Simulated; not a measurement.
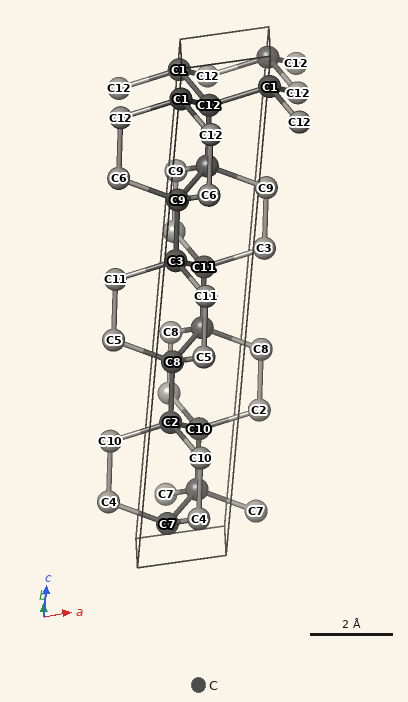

The structure as given in the input (ball-and-stick view of the cell of the calculation, seen at an oblique angle; neighbours outside the cell are drawn fainter; atoms are numbered from 1 in the order of the input). An atom can appear more than once, as a periodic image. Near neighbours in the periodic cell (some may lie outside the picture): C has 3 C at 1.54 Å; C has 4 C at 1.54 Å.

## C: single-point calculation

The run: single-point calculation of C (12 atoms in the cell). Method and program: DFT r2SCAN, scalar-relativistic, plane waves, PAW, no spin polarisation.

The structure derives from an entry of the Crystallography Open Database. It belongs to a series of runs on one base structure; here: the crystal above the cut slid by 0.3333 of the vector 1 a1 + 1 a2 (4.368 Å). Figures and captions count atoms from 1; the log counts them from 0 in places.

## Input file
```yaml
crystal:
  lattice:
    - [-2.5220988435, 0.0, 0.0]
    - [-1.2610494218, -2.1842016693, 0.0]
    - [-1.2609233168, -0.7279944164, 12.3558]
  atoms:
    - { symbol: C, position: [0.0208534733, 0.0208534733, 0.9375333333] }
    - { symbol: C, position: [0.2430534733, 0.2430534733, 0.2708666667] }
    - { symbol: C, position: [0.1319534733, 0.1319534733, 0.6042] }
    - { symbol: C, position: [0.6319368067, 0.6319368067, 0.1042] }
    - { symbol: C, position: [0.5208368067, 0.5208368067, 0.4375333333] }
    - { symbol: C, position: [0.4097368067, 0.4097368067, 0.7708666667] }
    - { symbol: C, position: [0.3124909733, 0.3124909733, 0.0625333333] }
    - { symbol: C, position: [0.2013909733, 0.2013909733, 0.3958666667] }
    - { symbol: C, position: [0.0902909733, 0.0902909733, 0.7292] }
    - { symbol: C, position: [0.5902743067, 0.5902743067, 0.2292] }
    - { symbol: C, position: [0.4791743067, 0.4791743067, 0.5625333333] }
    - { symbol: C, position: [0.3680743067, 0.3680743067, 0.8958666667] }
basis:
  ecutwfc: 500
kpoints:
  mp_grid: { grid: [10, 10, 2] }
hamiltonian:
  xc: r2scan
scf:
  occupations: { method: gaussian, width: 0.05 }
output:
  forces: true
  stress: true
  eigenvalues: true
  write_density: true
  write_potential: true
  elf: true
  volumetric_format: npy
```

Launched with:
```bash
dft run input.yaml --threads 2 --pin off --max-ram 5120MiB --backend cpu --events-out ev --progress --plain --runs-dir out
```

## What the program printed
```
Engine: dft, aarch64-unknown-linux-gnu
Pseudopotentials: kind: paw
Pseudopotential: C, paw, valence charge 4, recommended cutoff 500 eV (meta_gga), C.paw
Functional definition: r2SCAN
  parameter k0 = 0.174
  parameter k1 = 0.065
  parameter a1 = 4.9479
  exchange = r2scan_x(k0 = k0, k1 = k1, a1 = a1)
  correlation = r2scan_c
Crystal: 12 atoms, lattice volume = 68.065 Å³
Basis set: ecut = 500 eV, 1737 PW (Γ), exchange–correlation on 80×80×384 points (64 copies of the dense FFT grid, shifted against one another)
Bands: 36, of which v1, the nominal top of the filled ones, is band 24 counted from 1 (23 counted from 0)
Symmetry: 2 space group operations
Space group: Cm (ITA 8), of the structure as read, at distance tolerance 4.1e-5 Å
k-points: 62 of 200 (time reversal used)
Non-local potential: C, projectors of the file, l = 0: 2, l = 1: 2, l = 2: 1
PAW form: soft (Blöchl's): semilocal exchange-correlation on the pseudo side does not see the compensation charge
PAW frozen core: C, regenerated for the run's functional (the file was generated under x = pbe(κ = 0.804, μ = 0.2195149727645171), c = pbe(β = 0.06672455060314922))
PAW one-centre angular grid: C, 302 points (default); XC on 239 of its mesh's 2573 points in the sphere
Initial density: superposition of atomic densities (neutral atoms: chi_scale 0, normalization atom), corrected by the library's trained network
Initial wavefunctions: pseudopotential atomic-orbital guess
Functional: x = r2scan, c = r2scan; τ floored in thin density (d = 2e-4 eV/Å³)
SCF iter   1: F=—  HF=-3012.952658 eV  |F-HF|=—  |Δ(HF+E_count)|=         —  Δρ=1.92e-2  dr2=4.08e-1  dr2_τ=2.19e0  ethr=1.77e-3  ⟨swp⟩=6.2  Hψ=10050  notcnv=0  defer=156
preconditioner: auto → none  [insulator: Δε(μ)=0.333 eV  Ē_g=17.399 eV  σ=0.050 eV  W_gap=1.00  n_scr=10 (ndim 8)  ℏωp=31.2 eV  f_vac=0.000  D(μ)=0.00/eV (n_scr^D=0)  ε∞_Penn≈4.2]
SCF iter   2: F=—  HF=-3013.411124 eV  |F-HF|=—  |Δ(HF+E_count)|=   4.58e-1  Δρ=2.28e-2  dr2=1.57e0  dr2_τ=4.02e-2  ethr=8.51e-4  ⟨swp⟩=3.5  Hψ=4934  notcnv=0  defer=366  recentre
SCF iter   3: F=—  HF=-3013.238155 eV  |F-HF|=—  |Δ(HF+E_count)|=   1.73e-1  Δρ=1.01e-2  dr2=1.04e-1  dr2_τ=1.26e-3  ethr=8.51e-4  ⟨swp⟩=2.9  Hψ=4555  notcnv=0  defer=354
SCF iter   4: F=—  HF=-3013.221489 eV  |F-HF|=—  |Δ(HF+E_count)|=   1.67e-2  Δρ=4.04e-3  dr2=6.29e-3  dr2_τ=5.12e-4  ethr=2.16e-4  ⟨swp⟩=2.3  Hψ=2981  notcnv=0  defer=352
SCF iter   5: F=—  HF=-3013.221389 eV  |F-HF|=—  |Δ(HF+E_count)|=   1.00e-4  Δρ=1.73e-3  dr2=2.91e-3  dr2_τ=9.51e-5  ethr=1.31e-5  ⟨swp⟩=2.4  Hψ=3199  notcnv=0  defer=352
SCF iter   6: F=—  HF=-3013.221199 eV  |F-HF|=—  |Δ(HF+E_count)|=   1.90e-4  Δρ=6.57e-4  dr2=6.50e-4  dr2_τ=1.49e-5  ethr=6.07e-6  ⟨swp⟩=2.1  Hψ=2408  notcnv=0  defer=352
SCF iter   7: F=—  HF=-3013.221126 eV  |F-HF|=—  |Δ(HF+E_count)|=   7.30e-5  Δρ=2.56e-4  dr2=4.05e-5  dr2_τ=2.08e-6  ethr=1.35e-6  ⟨swp⟩=2.1  Hψ=2594  notcnv=0  defer=352
SCF iter   8: F=—  HF=-3013.221125 eV  |F-HF|=—  |Δ(HF+E_count)|=   8.50e-7  Δρ=9.04e-5  dr2=8.04e-6  dr2_τ=3.20e-7  ethr=8.43e-8  ⟨swp⟩=2.6  Hψ=3281  notcnv=0  defer=352
SCF iter   9: F=—  HF=-3013.221125 eV  |F-HF|=—  |Δ(HF+E_count)|=   3.07e-7  Δρ=2.88e-5  dr2=3.12e-7  dr2_τ=2.80e-8  ethr=1.67e-8  ⟨swp⟩=2.4  Hψ=2773  notcnv=0  defer=352
SCF iter  10: F=-3013.221125 eV  HF=-3013.221125 eV  |F-HF|=2.07e-8  |Δ(HF+E_count)|=   1.33e-7  Δρ=1.32e-5  dr2=9.43e-8  dr2_τ=5.03e-9  ethr=2.08e-10  ⟨swp⟩=16.8  Hψ=16350  notcnv=0
SCF 1 converged in 10 iterations: F = -3013.221125 eV  dr2 = 9.43e-8
  greatest PAW one-centre occupation: 0.664 electrons in one spin orbital (limit 2), on the C atom at site 5 (counted from 0), in its partial waves of l = 0
```

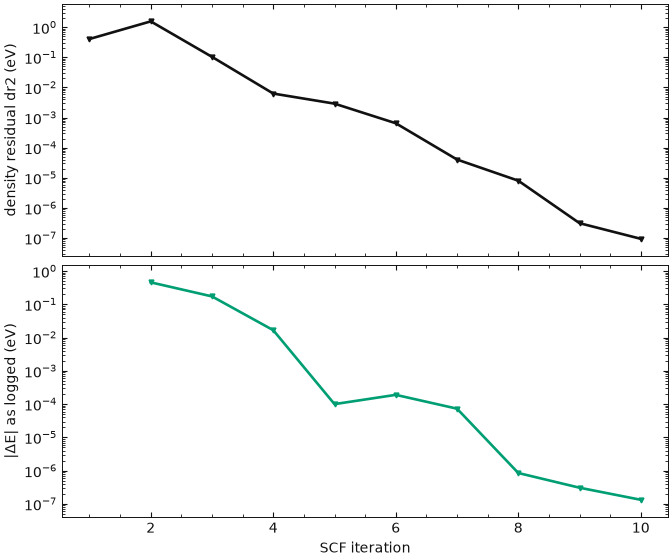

Convergence of the self-consistent field: density residual dr2 and size of the energy change against the SCF iteration. The residual comes down, with one marked jump up, by a factor of about 4, at step 2.

```
SCF converged after 10 iterations
Free energy (F): -3013.221125 eV
Harris-Foulkes:  -3013.221125 eV  (|F-HF|=2.07e-8)
Internal energy: -3013.220637 eV  (E = F + TS)
E sigma→0 (E₀):  -3013.220881 eV
Entropy (-TS):   -0.000488 eV (-0.041 meV/atom)
Fermi energy:    13.858382 eV
--- Per-component energies (eV) ---
  E_band       = 188.480392
  E_kinetic    = 1102.513926
  E_local      = -712.871797  (includes V_loc(G=0)·N_el)
  E_nonlocal   = 315.891694
  E_hartree    = 156.028089
  E_xc         = -573.799664
  E_vxc        = -793.274458  (∫ρ·V_xc dr)
  E_paw        = -1207.987769  (= ΣΔE_a)
  E_vpaw       = -77.944681  (= ΣTr[D̂ρ^β])
  E_aug_tail   = 0.000049  (compensation charges beyond the density's cutoff)
  E_vtau       = 42.110551  (kinetic-family band-sum trace: ∫τ·v_τ [+ j·A + Jᵃ·Aᵃ] dr)
  E_ewald      = -2092.697881
  E_core_change = -0.297285  (= ΣΔE_core)
  E_smearing   = -0.000488  (= −TS)
  E_closure    = 0.000000  (closes the sum)
  Σ components = -3013.221125   (vs F -3013.221125, Δ=0.00e0)
--- Forces (eV/Å), atoms counted from 1 ---
  atom   1  C      0.00241866     0.00139641    -3.08464921
  atom   2  C     -0.00000898    -0.00000519     0.03209361
  atom   3  C      0.00016324     0.00009425     0.00168818
  atom   4  C      0.00041840     0.00024156    -0.03182308
  atom   5  C     -0.00006936    -0.00004005     0.02656439
  atom   6  C      0.00031438     0.00018151    -0.70322054
  atom   7  C     -0.00264540    -0.00152732     3.94820205
  atom   8  C      0.00008871     0.00005122    -0.01128139
  atom   9  C      0.00006592     0.00003806     0.12378201
  atom  10  C     -0.00032602    -0.00018823     0.20870305
  atom  11  C     -0.00009811    -0.00005664    -0.04054636
  atom  12  C     -0.00033465    -0.00019321    -0.46944725
  max |Σ_I F_I| component: 6.55e-5 eV/Å
--- Stress (GPa, compression-positive) ---
      -14.268680       0.002161      -0.012201
        0.002161     -14.271175      -0.007044
       -0.012200      -0.007044      36.782101
  P = ⅓ Tr σ = 2.7474 GPa (27.474 kbar)
--- Band table (eV; the first three rows and the last of 62) ---
  k-point 0: bands = ["-9.4128", "-8.6097", "-8.5295", "-6.2723", "-6.1590", "-3.4053", "-0.5845", "3.4028", "3.7718", "9.2859", "9.9751", "10.2294", "10.2294", "10.4927", "10.4928", "11.3444", "11.3445", "11.6495", "11.6496", "12.8839", "12.8840", "13.3416", "13.3416", "13.8597", "18.8539", "18.9441", "18.9442", "19.2995", "19.2998", "20.5267", "20.8193", "20.8195", "21.1197", "21.3117", "21.3119", "21.4204"]
  k-point 1: bands = ["-9.2970", "-9.0841", "-7.6035", "-7.5523", "-4.6635", "-4.4879", "0.7793", "1.0839", "6.3178", "6.8191", "10.1749", "10.1750", "10.7233", "10.7234", "10.9336", "10.9338", "11.9042", "12.1064", "12.1066", "12.5269", "12.5270", "13.0004", "13.4813", "13.4813", "18.7509", "18.7510", "19.0660", "19.8034", "19.8035", "20.1847", "20.1849", "20.3896", "21.1596", "21.4179", "21.6159", "21.8835"]
  k-point 2: bands = ["-9.1554", "-8.3797", "-8.2478", "-6.0833", "-5.8499", "-3.1810", "-0.3394", "3.5073", "4.0435", "8.9322", "9.1211", "9.3365", "9.7059", "9.7758", "9.9646", "10.2638", "10.7031", "10.8623", "11.1835", "11.7023", "12.2724", "12.4697", "12.8978", "13.7487", "18.0681", "19.0536", "19.6243", "19.7252", "20.0001", "20.5939", "20.8111", "21.1929", "21.5446", "21.8124", "22.1121", "22.2576"]
  k-point 61: bands = ["-4.0044", "-3.4060", "-3.1589", "-2.1305", "-1.7531", "-1.0579", "-0.9299", "-0.3633", "0.9477", "1.0277", "1.8062", "2.8305", "4.3841", "6.4465", "6.6886", "6.9242", "7.2729", "7.9724", "8.0944", "8.1730", "8.6500", "9.8086", "10.0819", "11.9245", "14.3938", "18.1789", "18.4289", "19.5493", "19.7936", "20.9927", "21.0955", "21.5022", "22.1080", "22.8133", "23.1084", "23.5529"]
```

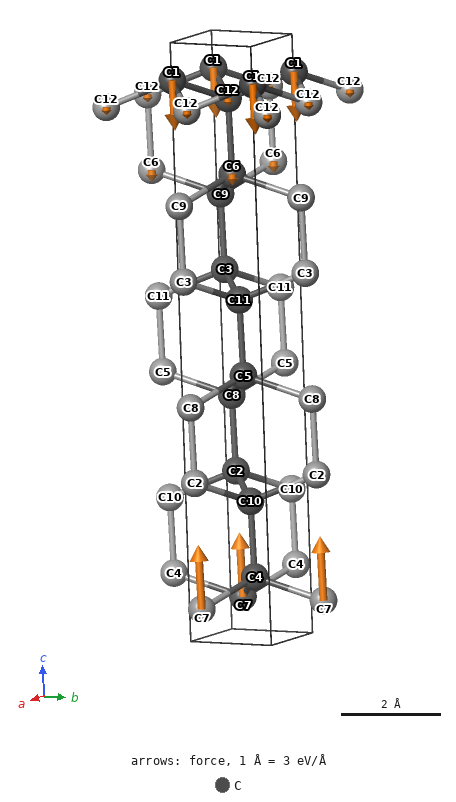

Forces on the atoms as orange arrows (ball-and-stick view of the cell of the calculation, seen slightly off an axis; neighbours outside the cell are drawn fainter; atoms are numbered from 1 in the order of the input); the smallest are left out. The largest act on C7 (3.95 eV/Å); C1 (3.08 eV/Å). The geometry is not a stationary point of this energy.

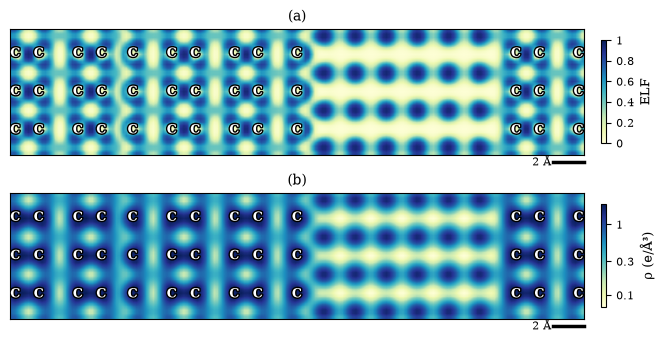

(a) ELF; (b) valence pseudo-density on the (11̄0) plane of the conventional cell. Atoms in the plane: C. C–C (1.54 Å): ρ is about 1.6 e/Å³ halfway; the ELF peaks at about 0.95 between the atoms, which marks a covalent bond. Away from the nuclei the density in this plane falls to 0.07 e/Å³ at its lowest. The fields are those of the smooth PAW valence density.

## Summary

```json
{"quantity": "outcome", "value": "converged"}
{"quantity": "space group (tolerance 0.01 Å)", "value": "R3m (160)"}
{"quantity": "electrons treated", "value": "48"}
{"quantity": "free energy", "value": "−3013.2211 eV"}
{"quantity": "Fermi energy", "value": "13.858 eV"}
{"quantity": "gap on the k-point mesh", "value": "0.04 eV by band count, under the smearing"}
{"quantity": "pressure", "value": "2.75 GPa"}
{"quantity": "largest force (length of the vector)", "value": "3.948 eV/Å"}
{"quantity": "hardware", "value": "2 threads of Arm Neoverse V2, 24 GiB of memory available, shared host"}
{"quantity": "wall time", "value": "20 s (CPU time 39 s)"}
{"quantity": "peak memory", "value": "0.51 GiB"}
```
